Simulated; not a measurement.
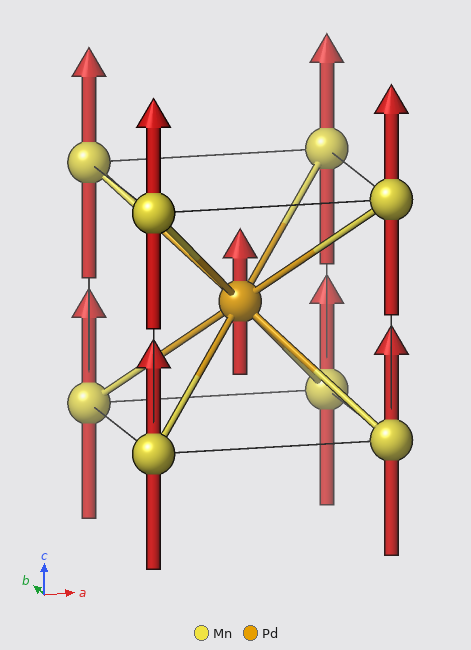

We look at a ball-and-stick model of the crystal slightly off an axis. The wireframe shows the simulation cell. Arrows are the site magnetic moments above 0.25 μB; longer means larger, and red and blue are up and down (without spin-orbit coupling the axis itself is arbitrary).

This is the state reached for MnPd. The numbers come from DFT PBEsol, scalar-relativistic, plane waves, PAW, using a kinetic-energy cutoff of 420 eV, a 16×16×16 grid in reciprocal space, Gaussian smearing of 0.15 eV, collinear spins.

**Name the magnetic order and give the moments.**

Ferromagnetic (within this cell). Site moments: 1 Mn +3.9 μB and 1 Pd +0.4 μB. The net spin moment of the whole cell is 4.4 μB.

The starting point was a structure listed in the Materials Project. Earlier steps of the study may have refined or changed the cell and positions. It went into a calculation with the program.

At this level of theory the cell isn't at rest (stretched, at -6 GPa), so its distances can differ from those at equilibrium, the more so the softer the solid, and its magnetic state may change on relaxation.

Cost: the PBEsol single point behind this (2 atoms in its input) took 22 s of wall time on one thread (processor not recorded). Launch command: `dft run input.yaml --threads 1 --pin off --max-ram 1228MiB --backend cpu --events-out ev --progress --plain --runs-dir out`. The program was a development build.
